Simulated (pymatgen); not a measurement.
# Two forms of VRhO₄ told apart by their powder lines

VRhO₄ is shown here in two structures: orthorhombic Cmmm with a = 6.471 Å, b = 6.484 Å and c = 3.027 Å, and tetragonal I4₁md with a = 6.572 Å and c = 5.898 Å; both cells were computed by DFT. Both patterns are computed, not measured: kinematic X-ray intensities for Cu Kα₁ radiation (1.5406 Å) from 0° to 55°, with the atoms at rest and neutral spherical atoms. Lines under 0.5 % of the strongest are left out.

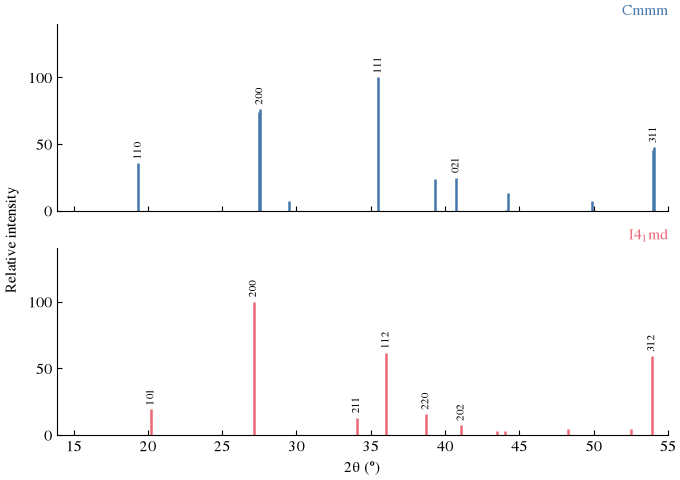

A line at 19.36° (36 %) points to Cmmm: I4₁md has none within 0.6° of it. Both take about 10.6 Å³ an atom, so the density would hardly tell them apart. The simulation doesn't tell which of the two is stable.

Run times and hardware (pymatgen, X-ray powder pattern, VRhO4): 2 runs, 1.9 s each, on 1 thread of Arm Neoverse N1, shared host.
